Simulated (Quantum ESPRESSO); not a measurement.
# How the atoms of CO₂ vibrate

CO₂ (space group P4₂/mnm, No. 136), a = 4.117 Å and c = 4.337 Å. The arrows show how the atoms move in three of the vibrations at the zone centre; half a period later all arrows turn round. Modes computed with LDA in Quantum ESPRESSO (a plane-wave cutoff of 1143 eV and 8 × 8 × 8 k-points), at the computed lattice constants.

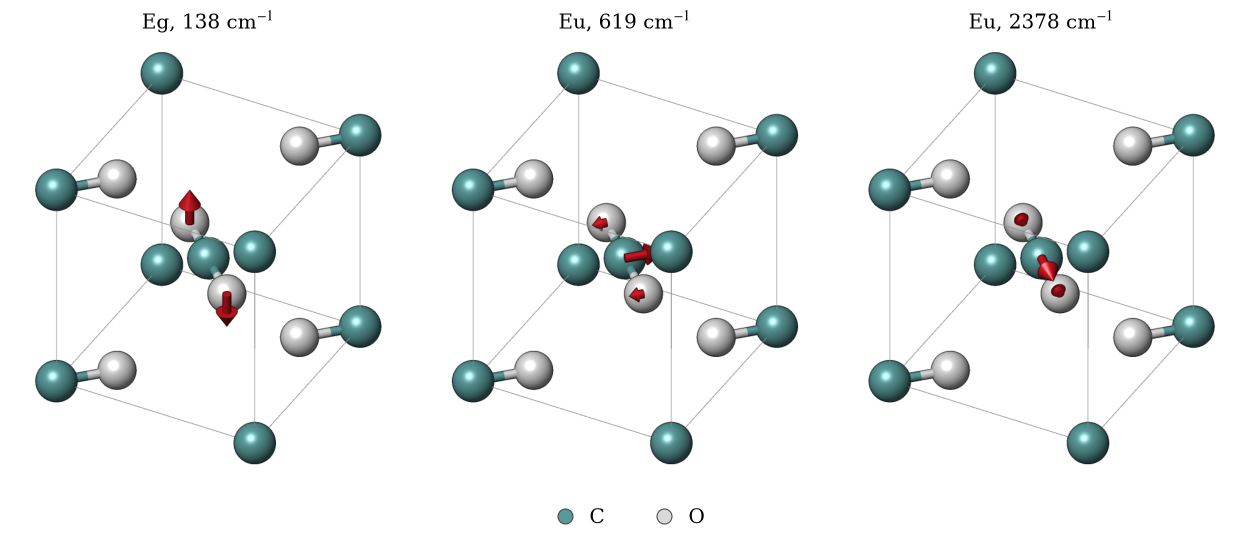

The Eg mode at 138 cm⁻¹ is twofold, so the motion can also point elsewhere; in it only O atoms move. It is seen in Raman scattering. The Eu mode at 619 cm⁻¹ is twofold, so the motion can also point elsewhere; in it C has 73 % of the kinetic energy. It absorbs infrared light. The Eu mode at 2378 cm⁻¹ is twofold, so the motion can also point elsewhere; in it C has 73 % of the kinetic energy. It absorbs infrared light. The electric field that a polar vibration sets up near the zone centre splits off a longitudinal mode at a higher frequency, which isn't drawn here.

The run says nothing on whether this crystal structure is the stable one.

Measured cost of this study's runs, whether or not they are used above (LDA, CO2, 6 atoms, k-mesh 8×8×8, cutoff 84 Ry), on shared hosts:

| program | run | hardware | wall time |
| --- | --- | --- | --- |
| Quantum ESPRESSO's pw.x | SCF | 16 MPI ranks of Arm Neoverse N1 | 24 s |
| Quantum ESPRESSO's ph.x | phonons by linear response | 16 MPI ranks of Arm Neoverse N1 | 34 min |
| Quantum ESPRESSO's dynmat.x | zone-centre modes, IR and Raman | 1 thread of Arm Neoverse N1 | 0.52 s |

Each time is that of one step. Some steps read the files of earlier runs, which need not all be listed here.

[This study's Quantum ESPRESSO runs used a patched development version (8.0dev).]
